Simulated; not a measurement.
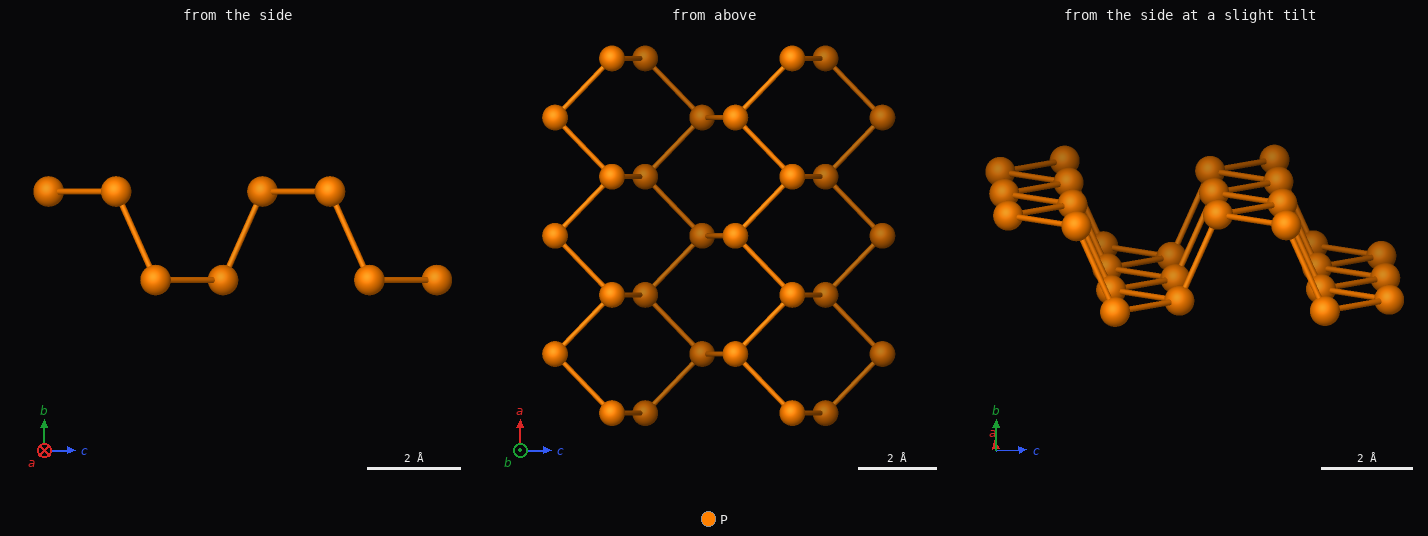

A ball-and-stick picture of a periodic sheet, seen from the side, from above and from the side at a slight tilt. The surface normal points up in side views; the vacuum is left out. 3×2 cells are drawn in the plane, with atoms at the edges repeated.

The cell holds 4 P.

Question: What is the slab's thickness, atom centre to atom centre?

Answer: About 1.9 Å from the lowest to the highest atom.

Question: What is the order of the atomic planes, starting from the top?

Answer: Two planes: P / P.

Question: How are the atoms bonded?

Answer: Around each P lie three P in a trigonal pyramidal arrangement at about 2.1 Å. The bonds build P layers parallel to the surface.

It goes back to a structure listed in the Materials Project. The cell was then strained or its atoms displaced on purpose. An electronic-structure calculation with the program was run on it.

At this level of theory the run's own cell isn't at rest (forces up to 1.9 eV/Å), so its distances can differ from those at equilibrium, the more so the softer the solid.

Time and hardware: the r2SCAN single point behind this (4 atoms in its input) took 20 s of wall time on one thread of AMD EPYC 7R43 (Zen 3), with a peak memory of 1.5 GiB. The host was shared with other jobs. The program was a development build.
